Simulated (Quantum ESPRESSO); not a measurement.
## Mn3ZnC: energy over the lowest, no spin polarisation against volume, fitted and tested on a withheld row

System: Mn3ZnC, 3 Mn, 1 Zn and 1 C in the cell, space group Pm-3m. From the study “Mn3ZnC: magnetism against volume”.

Method: PBE; plane waves with GBRV 1.5 PBE potentials (Quantum ESPRESSO 7.5). Settings shared by all rows: cutoff 544.23 eV, 8×8×8 k-mesh, fermi-dirac occupations, smearing width 0.05 eV. Dashes mark runs that did not finish or were not started for lack of time.

Computed values, one withheld:

```csv
volume (factor),"energy over the lowest, no spin polarisation (meV an atom)"
0.92,143.6
0.96,?
1,188.2
1.04,241.2
1.08,309.0
```

Choose a law, fit it, and give the withheld energy over the lowest, no spin polarisation (volume = 0.96 factor).

**Law.** Energy against volume follows the Birch–Murnaghan form, which is a polynomial in the Eulerian strain: second order (which fixes B′ at 4), a parabola in t = (V/1)^(−2/3) − 1. In symbols, E = c0 + c1 t + c2 t², with energy over the lowest, no spin polarisation in meV an atom.

**Fit.** Least squares on 4 rows gives c0 = 188.282, c1 = -1652.72 and c2 = 15234.5.

```csv
volume (factor),t,computed,fit,computed − fit
0.92,0.057162,143.6,143.59,0.01
1,0,188.2,188.28,-0.08
1.04,-0.025808,241.2,241.08,0.12
1.08,-0.050013,309.0,309.05,-0.05
```

The slope vanishes at t = 0.05424, so the minimum lies at V = 1 × (1 + t)^(−3/2) = 0.9238. That is the minimum of this magnetic state alone.

**Prediction.** At volume = 0.96 factor, t = 0.027588, so the law predicts 154.28 meV an atom. The computed value is 154.0 meV an atom, 0.28 below the prediction. The row lies between fitted rows, so this is an interpolation.

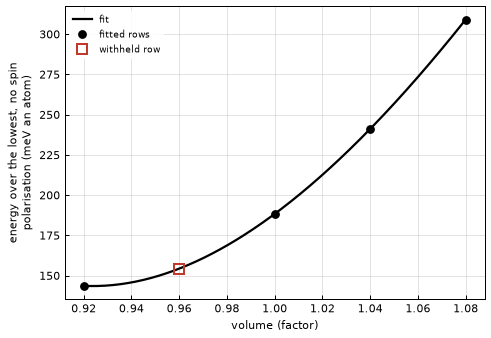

The rows, the fitted law and the withheld row.

Measured cost of this study's runs, whether or not they are used above (Quantum ESPRESSO's pw.x, Mn3ZnC, 5 atoms, k-mesh 8×8×8, cutoff 544.2 eV), all on 2 MPI ranks of Intel Xeon 6975P-C (Granite Rapids), shared host:

| run | level | runs | wall time |
| --- | --- | --- | --- |
| SCF | PBE, spin-polarised | 9 | 38 s to 4.2 min each |
| SCF | PBE | 5 | 16 to 24 s each |
| SCF (not converged) | PBE, spin-polarised | 1 | 16 min |

[Logs and program files are shortened in this print: banners, set-up blocks, solver, clock and traceback lines can be left out without a mark of their own.]

[Logs are printed without paths, hosts, clocks, repeated set-up lines and the standing remarks that a program may print on its own settings, such as how far it seeks lower states.]

[Hosts, paths, dates, database ids (printed as entryN), source tags and the programs' standing remarks are cut or masked in the printed files.]

[Where a cell is said to come from a database of computed structures, the database is the Materials Project.]
